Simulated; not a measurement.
GdSc$_{2}$Ge$_{2}$Bi: geometry relaxation (part 1 of 4)

The run: geometry relaxation of GdSc$_{2}$Ge$_{2}$Bi (12 atoms in the cell). Method and program: DFT PBE, scalar-relativistic, plane waves, PAW, spin-polarised.

The structure derives from a Materials Project entry. It belongs to a series of runs on one base structure; here: 2 Gd, 2 Bi on the 4 sites of Gd, cell and atoms relaxed. Figures and captions count atoms from 1; the log counts them from 0 in places.

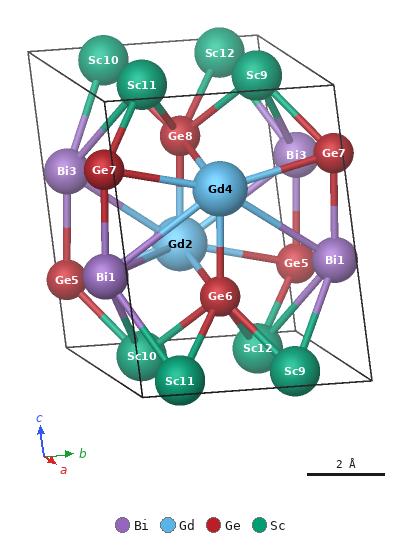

Figure 1. The input geometry (ball-and-stick view of the cell of the calculation, seen slightly off an axis; atoms are numbered from 1 in the order of the input). An atom can appear more than once, as a periodic image.

### Input
```yaml
crystal:
  lattice:
    - [4.4910395714, 4.4910395714, 0.0]
    - [-4.4910395714, 4.4910395714, 0.0]
    - [-2.2455197857, -2.2455197857, 7.2891924479]
  atoms:
    - { symbol: Bi, position: [0.6748525811, 0.0056082558, 0.3537103251] }
    - { symbol: Gd, position: [0.1764602383, 0.4954560302, 0.3536097313], spin: 7.0 }
    - { symbol: Bi, position: [0.3284769282, 0.0027518613, 0.6505793654] }
    - { symbol: Gd, position: [0.8251124058, 0.5035995949, 0.6474748914], spin: 7.0 }
    - { symbol: Ge, position: [0.129709527, 0.0015403662, 0.2508868138] }
    - { symbol: Ge, position: [0.6207093468, 0.5056416163, 0.2490257766] }
    - { symbol: Ge, position: [0.8680390176, 0.0006581289, 0.7474168014] }
    - { symbol: Ge, position: [0.3754362428, 0.4962584812, 0.750965021] }
    - { symbol: Sc, position: [0.7542797752, 0.7472429454, 0.0052036581], spin: 0.2 }
    - { symbol: Sc, position: [0.2432601062, 0.2475384827, -0.0016864397], spin: 0.2 }
    - { symbol: Sc, position: [0.7519101593, 0.2461016675, 0.0015973603], spin: 0.2 }
    - { symbol: Sc, position: [0.2480928157, 0.7518606886, -0.0031684656], spin: 0.2 }
basis:
  ecutwfc: 420
kpoints:
  mp_grid: { grid: [4, 4, 4] }
hamiltonian:
  xc: pbe
scf:
  occupations: { method: gaussian, width: 0.05 }
  lower_state_search: "off"
output:
  forces: true
  stress: true
  eigenvalues: true
  populations: true
  hubbard: { sites: [{ species: Gd, l: f }] }
  write_density: true
  write_potential: true
  elf: true
  volumetric_format: npy
magnetization:
  spin_polarized: true
relax:
  adjacent_minimum: "off"
  f_tol: 0.03
  max_steps: 45
  cell: { stress_tol: 0.2 }
```

Hardware: 8 threads of AMD EPYC (Zen 5), 32 GiB of memory available, shared host.

Launch command:
```bash
dft run input.yaml --threads 8 --pin off --max-ram 14336MiB --backend cpu --events-out ev --progress --plain --runs-dir out
```

### Log
```
Gd: projections on atomic orbitals take those of the free atom [Kr 4d10] 4f7 5s2 5p6 5d1 6s2, of charge +0.00 (hamiltonian.pseudopotentials.projection_atoms); the dataset's partial waves leave at most 2.5e-4 of an orbital's norm unspanned inside its sphere
Engine: dft, x86_64-unknown-linux-gnu
Pseudopotentials: kind: paw
Pseudopotential: Bi, paw, valence charge 15, recommended cutoff 420 eV (normal), Bi.paw
Pseudopotential: Gd, paw, valence charge 18, recommended cutoff 420 eV (normal), Gd.paw
Pseudopotential: Ge, paw, valence charge 14, recommended cutoff 420 eV (normal), Ge.paw
Pseudopotential: Sc, paw, valence charge 11, recommended cutoff 420 eV (normal), Sc.paw
Functional definition: PBE
  parameter kappa = 0.804
  parameter beta = 0.06672455060314922
  exchange = pbe_x(kappa = kappa, mu = beta*pi^2/3)
  correlation = pbe_c(beta = beta)
Crystal: 12 atoms, lattice volume = 294.038 Å³
Basis set: ecut = 420 eV, 5727 PW (Γ), exchange–correlation on 90×90×108 points (8 copies of the dense FFT grid, shifted against one another)
Bands: 109, of which v1, the nominal top of the filled ones, is band 83 counted from 1 (82 counted from 0)
Symmetry: 1 space group operations
Space group: P1 (ITA 1), of the structure as read, at distance tolerance 6.6e-5 Å
Magnetic group: BNS 1.1 (UNI 1), of the structure as read, at distance tolerance 6.6e-5 Å
k-points: 36 of 64 (time reversal used)
Non-local potential: Bi, projectors of the file, l = 0: 2, l = 1: 2, l = 2: 2, l = 3: 2
Non-local potential: Gd, projectors of the file, l = 0: 3, l = 1: 2, l = 2: 2, l = 3: 3
Non-local potential: Ge, projectors of the file, l = 0: 2, l = 1: 2, l = 2: 3, l = 3: 1
Non-local potential: Sc, projectors of the file, l = 0: 3, l = 1: 2, l = 2: 3, l = 3: 1
PAW form: soft (Blöchl's): semilocal exchange-correlation on the pseudo side does not see the compensation charge
PAW one-centre angular grid: Bi, 590 points (default); XC on 64 Gauss nodes
PAW one-centre angular grid: Gd, 590 points (default); XC on 64 Gauss nodes
PAW one-centre angular grid: Ge, 590 points (default); XC on 64 Gauss nodes
PAW one-centre angular grid: Sc, 590 points (default); XC on 64 Gauss nodes
Initial density: superposition of atomic densities (chi_scale 0.1, normalization cell, long waves kept (reshape's long-wave potential 0.03 eV rms))
Starting moments: Σ|m| = 14.8 μB on 6 of 12 sites
Initial wavefunctions: pseudopotential atomic-orbital guess
Functional: x = pbe(κ = 0.804, μ = 0.2195149727645171), c = pbe(β = 0.06672455060314922)
SCF iter   1: F=—  HF=-69191.355884 eV  |F-HF|=—  |Δ(HF+E_count)|=         —  Δρ=2.34e-1 (↑1.21e-1 ↓2.34e-1)  dr2=5.07e2  dr2_m=1.51e1  M=5.482 μB ∫|m|=5.559 μB  β_m=0.30  ethr=3.10e-3  ⟨swp⟩=6.7  Hψ=32723  notcnv=0  defer=11
preconditioner: auto → Kerker (q_TF=auto, 2.480 Å⁻¹)  [metal: Δε(μ)=0.000 eV  Ē_g=17.343 eV  σ=0.050 eV  W_gap=0.00  n_scr=74 (ndim 8)  ℏωp=26.9 eV  f_vac=0.000  D(μ)=59.14/eV (n_scr^D=1098)]
spin=Collinear: Kerker preconditioning applied to the charge; magnetization (m = ρ↑ − ρ↓) channel mixes plain (no charge-response kernel on spin).
SCF iter   2: F=—  HF=-69352.886645 eV  |F-HF|=—  |Δ(HF+E_count)|=    1.62e2  Δρ=4.24e-1 (↑4.24e-1 ↓2.09e-1)  dr2=1.54e3  dr2_m=3.55e1  M=2.016 μB ∫|m|=2.149 μB  β_m=0.30  ethr=3.10e-3  ⟨swp⟩=5.7  Hψ=20036  notcnv=0  defer=1117
SCF iter   3: F=—  HF=-69192.211968 eV  |F-HF|=—  |Δ(HF+E_count)|=    1.61e2  Δρ=2.08e-1 (↑2.08e-1 ↓2.02e-1)  dr2=5.82e2  dr2_m=1.73e0  M=6.632 μB ∫|m|=6.846 μB  β_m=0.30  ethr=3.10e-3  ⟨swp⟩=5.1  Hψ=18930  notcnv=0  defer=951
SCF iter   4: F=—  HF=-69385.158012 eV  |F-HF|=—  |Δ(HF+E_count)|=    1.93e2  Δρ=3.83e-1 (↑2.33e-1 ↓3.83e-1)  dr2=1.37e3  dr2_m=1.65e1  M=1.486 μB ∫|m|=1.590 μB  β_m=0.30  ethr=3.10e-3  ⟨swp⟩=5.8  Hψ=21975  notcnv=0  defer=899
SCF iter   5: F=—  HF=-69245.945257 eV  |F-HF|=—  |Δ(HF+E_count)|=    1.39e2  Δρ=3.16e-1 (↑2.32e-1 ↓3.16e-1)  dr2=1.10e3  dr2_m=5.56e0  M=1.042 μB ∫|m|=1.077 μB  β_m=0.30  ethr=3.10e-3  ⟨swp⟩=4.3  Hψ=19147  notcnv=0  defer=1111
SCF iter   6: F=—  HF=-69201.524768 eV  |F-HF|=—  |Δ(HF+E_count)|=    4.44e1  Δρ=2.70e-1 (↑2.70e-1 ↓2.45e-1)  dr2=9.76e2  dr2_m=1.22e0  M=2.146 μB ∫|m|=2.222 μB  β_m=0.30  ethr=3.10e-3  ⟨swp⟩=11.7  Hψ=33093  notcnv=0  defer=1275
SCF iter   7: F=—  HF=-69228.838822 eV  |F-HF|=—  |Δ(HF+E_count)|=    2.73e1  Δρ=2.89e-1 (↑2.45e-1 ↓2.89e-1)  dr2=1.05e3  dr2_m=1.56e0  M=0.872 μB ∫|m|=0.895 μB  β_m=0.30  ethr=3.10e-3  ⟨swp⟩=4.7  Hψ=20982  notcnv=0  defer=1114
SCF iter   8: F=—  HF=-69175.141468 eV  |F-HF|=—  |Δ(HF+E_count)|=    5.37e1  Δρ=1.72e-1 (↑1.50e-1 ↓1.72e-1)  dr2=7.90e1  dr2_m=5.56e1  M=9.116 μB ∫|m|=9.300 μB  β_m=0.30  ethr=3.10e-3  ⟨swp⟩=5.3  Hψ=19444  notcnv=0  defer=1027
SCF iter   9: F=—  HF=-69195.645104 eV  |F-HF|=—  |Δ(HF+E_count)|=    2.05e1  Δρ=2.23e-1 (↑1.97e-1 ↓2.23e-1)  dr2=5.91e2  dr2_m=1.52e1  M=4.344 μB ∫|m|=4.413 μB  β_m=0.30  ethr=3.10e-3  ⟨swp⟩=4.1  Hψ=18569  notcnv=0  defer=988
SCF iter  10: F=—  HF=-69183.627657 eV  |F-HF|=—  |Δ(HF+E_count)|=    1.20e1  Δρ=2.29e-1 (↑1.86e-1 ↓2.29e-1)  dr2=4.53e2  dr2_m=4.11e1  M=7.213 μB ∫|m|=7.286 μB  β_m=0.30  ethr=3.10e-3  ⟨swp⟩=3.3  Hψ=16217  notcnv=0  defer=1064
SCF iter  11: F=—  HF=-69182.530886 eV  |F-HF|=—  |Δ(HF+E_count)|=    1.10e0  Δρ=1.69e-1 (↑1.62e-1 ↓1.69e-1)  dr2=3.47e2  dr2_m=1.58e1  M=7.608 μB ∫|m|=7.696 μB  β_m=0.30  ethr=3.10e-3  ⟨swp⟩=3.4  Hψ=10573  notcnv=0  defer=1046
SCF iter  12: F=—  HF=-69186.027335 eV  |F-HF|=—  |Δ(HF+E_count)|=    3.50e0  Δρ=1.94e-1 (↑1.67e-1 ↓1.94e-1)  dr2=4.54e2  dr2_m=1.23e1  M=7.296 μB ∫|m|=7.391 μB  β_m=0.30  ethr=3.10e-3  ⟨swp⟩=4.2  Hψ=12426  notcnv=0  defer=1017
SCF iter  13: F=—  HF=-69184.761971 eV  |F-HF|=—  |Δ(HF+E_count)|=    1.27e0  Δρ=1.77e-1 (↑1.65e-1 ↓1.77e-1)  dr2=4.32e2  dr2_m=6.53e0  M=7.343 μB ∫|m|=7.444 μB  β_m=0.30  ethr=3.10e-3  ⟨swp⟩=2.9  Hψ=10868  notcnv=0  defer=988
Mixer restart at iter 13: flushing history
spin-set hold released at iteration 13 (site moments contracting): the magnetisation degrees of freedom join the quasi-Newton model from the next iteration; the mixer history was flushed
SCF iter  14: F=—  HF=-69332.653973 eV  |F-HF|=—  |Δ(HF+E_count)|=    1.48e2  Δρ=3.71e-1 (↑2.39e-1 ↓3.71e-1)  dr2=1.23e3  dr2_m=4.69e1  M=0.584 μB ∫|m|=0.780 μB  β_m=0.17  ethr=3.10e-3  ⟨swp⟩=9.2  Hψ=25928  notcnv=0  defer=1097  recentre
SCF iter  15: F=—  HF=-69219.544140 eV  |F-HF|=—  |Δ(HF+E_count)|=    1.13e2  Δρ=2.09e-1 (↑2.09e-1 ↓2.04e-1)  dr2=6.57e2  dr2_m=2.96e0  M=7.110 μB ∫|m|=7.284 μB  β_m=0.14  ethr=3.10e-3  ⟨swp⟩=8.0  Hψ=23822  notcnv=0  defer=1125
SCF iter  16: F=—  HF=-69203.765848 eV  |F-HF|=—  |Δ(HF+E_count)|=    1.58e1  Δρ=2.06e-1 (↑2.06e-1 ↓1.98e-1)  dr2=6.15e2  dr2_m=4.57e0  M=7.490 μB ∫|m|=7.625 μB  β_m=0.07  ethr=3.10e-3  ⟨swp⟩=4.9  Hψ=13363  notcnv=0  defer=1155
SCF iter  17: F=—  HF=-69187.033835 eV  |F-HF|=—  |Δ(HF+E_count)|=    1.67e1  Δρ=1.96e-1 (↑1.96e-1 ↓1.88e-1)  dr2=5.49e2  dr2_m=3.96e0  M=7.628 μB ∫|m|=7.759 μB  β_m=0.01  ethr=3.10e-3  ⟨swp⟩=8.0  Hψ=20878  notcnv=0  defer=1067
SCF iter  18: F=—  HF=-69184.561815 eV  |F-HF|=—  |Δ(HF+E_count)|=    2.47e0  Δρ=1.70e-1 (↑1.61e-1 ↓1.70e-1)  dr2=4.16e2  dr2_m=3.94e0  M=7.428 μB ∫|m|=7.537 μB  β_m=0.09  ethr=3.10e-3  ⟨swp⟩=4.9  Hψ=19637  notcnv=0  defer=978
SCF iter  19: F=—  HF=-69180.446906 eV  |F-HF|=—  |Δ(HF+E_count)|=    4.11e0  Δρ=1.45e-1 (↑1.45e-1 ↓1.06e-1)  dr2=9.08e0  dr2_m=4.21e1  M=12.254 μB ∫|m|=12.626 μB  β_m=0.05  ethr=3.10e-3  ⟨swp⟩=3.6  Hψ=10969  notcnv=0  defer=995
SCF iter  20: F=—  HF=-69193.895703 eV  |F-HF|=—  |Δ(HF+E_count)|=    1.34e1  Δρ=2.04e-1 (↑2.04e-1 ↓1.87e-1)  dr2=5.82e2  dr2_m=2.96e0  M=7.594 μB ∫|m|=7.714 μB  β_m=0.03  ethr=3.10e-3  ⟨swp⟩=6.2  Hψ=19030  notcnv=0  defer=1036  recentre
SCF iter  21: F=—  HF=-69187.091901 eV  |F-HF|=—  |Δ(HF+E_count)|=    6.80e0  Δρ=1.96e-1 (↑1.96e-1 ↓1.81e-1)  dr2=5.44e2  dr2_m=2.14e0  M=7.573 μB ∫|m|=7.693 μB  β_m=0.00  ethr=3.10e-3  ⟨swp⟩=5.8  Hψ=15071  notcnv=0  defer=996
SCF iter  22: F=—  HF=-69180.441208 eV  |F-HF|=—  |Δ(HF+E_count)|=    6.65e0  Δρ=1.46e-1 (↑1.46e-1 ↓9.11e-2)  dr2=1.96e1  dr2_m=3.70e1  M=11.880 μB ∫|m|=12.217 μB  β_m=0.01  ethr=3.10e-3  ⟨swp⟩=4.9  Hψ=18508  notcnv=2  defer=972
SCF iter  23: F=—  HF=-69180.744621 eV  |F-HF|=—  |Δ(HF+E_count)|=   3.03e-1  Δρ=1.72e-1 (↑1.18e-1 ↓1.72e-1)  dr2=1.16e1  dr2_m=5.64e1  M=13.227 μB ∫|m|=13.527 μB  β_m=0.01  ethr=3.10e-3  ⟨swp⟩=3.3  Hψ=14007  notcnv=0  defer=917
SCF iter  24: F=—  HF=-69183.406089 eV  |F-HF|=—  |Δ(HF+E_count)|=    2.66e0  Δρ=1.56e-1 (↑1.56e-1 ↓1.49e-1)  dr2=3.63e2  dr2_m=1.36e0  M=7.710 μB ∫|m|=7.823 μB  β_m=0.00  ethr=3.10e-3  ⟨swp⟩=3.7  Hψ=15048  notcnv=0  defer=912  recentre
SCF iter  25: F=—  HF=-69180.286958 eV  |F-HF|=—  |Δ(HF+E_count)|=    3.12e0  Δρ=1.41e-1 (↑1.41e-1 ↓1.40e-1)  dr2=1.27e0  dr2_m=5.30e1  M=12.965 μB ∫|m|=13.287 μB  β_m=0.01  ethr=3.10e-3  ⟨swp⟩=3.3  Hψ=10646  notcnv=0  defer=996
SCF iter  26: F=—  HF=-69180.833289 eV  |F-HF|=—  |Δ(HF+E_count)|=   5.46e-1  Δρ=1.49e-1 (↑1.49e-1 ↓2.64e-2)  dr2=1.15e2  dr2_m=1.18e1  M=10.035 μB ∫|m|=10.205 μB  β_m=0.01  ethr=7.65e-4  ⟨swp⟩=3.5  Hψ=13792  notcnv=0  defer=920
SCF iter  27: F=—  HF=-69179.726917 eV  |F-HF|=—  |Δ(HF+E_count)|=    1.11e0  Δρ=1.65e-1 (↑1.02e-1 ↓1.65e-1)  dr2=1.67e1  dr2_m=4.81e1  M=12.753 μB ∫|m|=13.039 μB  β_m=0.01  ethr=7.65e-4  ⟨swp⟩=5.2  Hψ=14596  notcnv=0  defer=919
SCF iter  28: F=—  HF=-69179.505425 eV  |F-HF|=—  |Δ(HF+E_count)|=   2.21e-1  Δρ=1.47e-1 (↑1.23e-1 ↓1.47e-1)  dr2=2.76e0  dr2_m=4.92e1  M=12.718 μB ∫|m|=13.051 μB  β_m=0.06  ethr=7.65e-4  ⟨swp⟩=2.6  Hψ=9891  notcnv=0  defer=894
SCF iter  29: F=—  HF=-69179.304173 eV  |F-HF|=—  |Δ(HF+E_count)|=   2.01e-1  Δρ=1.09e-1 (↑2.41e-2 ↓1.09e-1)  dr2=3.62e1  dr2_m=1.02e1  M=9.723 μB ∫|m|=9.937 μB  β_m=0.07  ethr=7.65e-4  ⟨swp⟩=4.2  Hψ=9776  notcnv=0  defer=897
SCF iter  30: F=—  HF=-69179.079977 eV  |F-HF|=—  |Δ(HF+E_count)|=   2.24e-1  Δρ=8.94e-2 (↑8.38e-2 ↓8.94e-2)  dr2=5.00e-1  dr2_m=2.01e1  M=10.633 μB ∫|m|=10.947 μB  β_m=0.13  ethr=7.65e-4  ⟨swp⟩=3.9  Hψ=12556  notcnv=0  defer=872
SCF iter  31: F=—  HF=-69179.148285 eV  |F-HF|=—  |Δ(HF+E_count)|=   6.83e-2  Δρ=3.43e-2 (↑2.77e-2 ↓3.43e-2)  dr2=4.05e-1  dr2_m=2.50e0  M=8.167 μB ∫|m|=8.866 μB  β_m=0.19  ethr=3.01e-4  ⟨swp⟩=3.8  Hψ=10718  notcnv=0  defer=901
SCF iter  32: F=—  HF=-69179.963887 eV  |F-HF|=—  |Δ(HF+E_count)|=   8.16e-1  Δρ=4.15e-2 (↑1.70e-2 ↓4.15e-2)  dr2=5.80e0  dr2_m=1.59e0  M=7.953 μB ∫|m|=8.823 μB  β_m=0.08  ethr=2.44e-4  ⟨swp⟩=3.2  Hψ=15436  notcnv=0  defer=940
SCF iter  33: F=—  HF=-69180.394850 eV  |F-HF|=—  |Δ(HF+E_count)|=   4.31e-1  Δρ=3.34e-2 (↑1.24e-2 ↓3.34e-2)  dr2=2.97e0  dr2_m=1.19e0  M=7.841 μB ∫|m|=8.808 μB  β_m=0.19  ethr=2.44e-4  ⟨swp⟩=3.0  Hψ=9618  notcnv=0  defer=928
SCF iter  34: F=—  HF=-69181.080488 eV  |F-HF|=—  |Δ(HF+E_count)|=   6.86e-1  Δρ=3.17e-2 (↑8.95e-3 ↓3.17e-2)  dr2=2.51e0  dr2_m=1.01e0  M=7.822 μB ∫|m|=8.850 μB  β_m=0.23  ethr=2.44e-4  ⟨swp⟩=3.8  Hψ=15564  notcnv=0  defer=951
SCF iter  35: F=—  HF=-69180.961542 eV  |F-HF|=—  |Δ(HF+E_count)|=   1.19e-1  Δρ=3.12e-2 (↑9.68e-3 ↓3.12e-2)  dr2=2.20e0  dr2_m=1.08e0  M=7.800 μB ∫|m|=8.919 μB  β_m=0.48  ethr=2.44e-4  ⟨swp⟩=4.5  Hψ=16204  notcnv=0  defer=957
SCF iter  36: F=—  HF=-69180.980596 eV  |F-HF|=—  |Δ(HF+E_count)|=   1.91e-2  Δρ=3.36e-2 (↑9.15e-3 ↓3.36e-2)  dr2=2.61e0  dr2_m=1.19e0  M=7.772 μB ∫|m|=8.961 μB  β_m=0.69  ethr=2.44e-4  ⟨swp⟩=4.4  Hψ=9664  notcnv=0  defer=1026
SCF iter  37: F=—  HF=-69181.166572 eV  |F-HF|=—  |Δ(HF+E_count)|=   1.86e-1  Δρ=3.70e-2 (↑8.97e-3 ↓3.70e-2)  dr2=3.40e0  dr2_m=1.35e0  M=7.777 μB ∫|m|=9.056 μB  β_m=0.60  ethr=2.44e-4  ⟨swp⟩=5.5  Hψ=12125  notcnv=0  defer=1037
SCF iter  38: F=—  HF=-69181.820724 eV  |F-HF|=—  |Δ(HF+E_count)|=   6.54e-1  Δρ=8.92e-2 (↑4.25e-2 ↓8.92e-2)  dr2=6.25e1  dr2_m=1.83e0  M=6.297 μB ∫|m|=8.442 μB  β_m=0.17  ethr=2.44e-4  ⟨swp⟩=5.5  Hψ=20906  notcnv=0  defer=997  recentre
SCF iter  39: F=—  HF=-69181.123057 eV  |F-HF|=—  |Δ(HF+E_count)|=   6.98e-1  Δρ=3.24e-2 (↑7.29e-3 ↓3.24e-2)  dr2=2.74e0  dr2_m=1.02e0  M=7.807 μB ∫|m|=8.982 μB  β_m=0.37  ethr=2.44e-4  ⟨swp⟩=6.5  Hψ=18614  notcnv=0  defer=991
SCF iter  40: F=—  HF=-69181.001488 eV  |F-HF|=—  |Δ(HF+E_count)|=   1.22e-1  Δρ=2.05e-2 (↑6.02e-3 ↓2.05e-2)  dr2=1.05e0  dr2_m=4.41e-1  M=7.713 μB ∫|m|=8.753 μB  β_m=0.84  ethr=2.44e-4  ⟨swp⟩=4.3  Hψ=17763  notcnv=0  defer=996
SCF iter  41: F=—  HF=-69181.106037 eV  |F-HF|=—  |Δ(HF+E_count)|=   1.05e-1  Δρ=2.12e-2 (↑2.12e-2 ↓1.33e-2)  dr2=4.39e-1  dr2_m=7.30e-1  M=8.330 μB ∫|m|=9.265 μB  β_m=0.25  ethr=2.44e-4  ⟨swp⟩=4.4  Hψ=13541  notcnv=0  defer=998
SCF iter  42: F=—  HF=-69181.351230 eV  |F-HF|=—  |Δ(HF+E_count)|=   2.45e-1  Δρ=8.80e-2 (↑8.80e-2 ↓1.06e-2)  dr2=2.49e1  dr2_m=6.28e0  M=9.818 μB ∫|m|=10.427 μB  β_m=0.51  ethr=2.44e-4  ⟨swp⟩=3.7  Hψ=10827  notcnv=0  defer=948  recentre
SCF iter  43: F=—  HF=-69181.495607 eV  |F-HF|=—  |Δ(HF+E_count)|=   1.44e-1  Δρ=9.81e-2 (↑9.81e-2 ↓1.15e-2)  dr2=3.25e1  dr2_m=7.50e0  M=10.028 μB ∫|m|=10.584 μB  β_m=0.54  ethr=2.44e-4  ⟨swp⟩=3.3  Hψ=10313  notcnv=0  defer=927
SCF iter  44: F=—  HF=-69181.180599 eV  |F-HF|=—  |Δ(HF+E_count)|=   3.15e-1  Δρ=5.73e-2 (↑5.73e-2 ↓1.36e-2)  dr2=8.31e0  dr2_m=3.10e0  M=8.992 μB ∫|m|=9.653 μB  β_m=0.75  ethr=2.44e-4  ⟨swp⟩=2.5  Hψ=9211  notcnv=0  defer=935
SCF iter  45: F=—  HF=-69181.044262 eV  |F-HF|=—  |Δ(HF+E_count)|=   1.36e-1  Δρ=1.50e-2 (↑1.02e-2 ↓1.50e-2)  dr2=2.09e-1  dr2_m=3.96e-1  M=7.939 μB ∫|m|=8.923 μB  β_m=0.29  ethr=2.44e-4  ⟨swp⟩=3.2  Hψ=11740  notcnv=0  defer=935
SCF iter  46: F=—  HF=-69181.203441 eV  |F-HF|=—  |Δ(HF+E_count)|=   1.59e-1  Δρ=6.78e-2 (↑6.78e-2 ↓1.14e-2)  dr2=1.35e1  dr2_m=3.97e0  M=9.129 μB ∫|m|=9.832 μB  β_m=0.18  ethr=1.26e-4  ⟨swp⟩=2.3  Hψ=14055  notcnv=0  defer=923  recentre
SCF iter  47: F=—  HF=-69181.492898 eV  |F-HF|=—  |Δ(HF+E_count)|=   2.89e-1  Δρ=9.73e-2 (↑9.73e-2 ↓8.24e-3)  dr2=3.69e1  dr2_m=6.43e0  M=9.610 μB ∫|m|=10.212 μB  β_m=0.04  ethr=1.26e-4  ⟨swp⟩=3.0  Hψ=9099  notcnv=0  defer=923
SCF iter  48: F=—  HF=-69181.152653 eV  |F-HF|=—  |Δ(HF+E_count)|=   3.40e-1  Δρ=3.85e-2 (↑3.85e-2 ↓1.27e-2)  dr2=3.07e0  dr2_m=1.63e0  M=8.798 μB ∫|m|=9.573 μB  β_m=0.21  ethr=1.26e-4  ⟨swp⟩=3.7  Hψ=15402  notcnv=0  defer=942
SCF iter  49: F=—  HF=-69181.220510 eV  |F-HF|=—  |Δ(HF+E_count)|=   6.79e-2  Δρ=6.05e-2 (↑6.05e-2 ↓8.44e-3)  dr2=1.11e1  dr2_m=3.06e0  M=9.468 μB ∫|m|=10.033 μB  β_m=0.24  ethr=1.26e-4  ⟨swp⟩=3.5  Hψ=16329  notcnv=0  defer=941  recentre
```

Timing: the PBE cell relaxation behind this (12 atoms in its input) took 8 min of wall time on 8 threads of AMD EPYC 9R45 (Zen 5). The machine was shared, so the time is rough. The program was a development build.
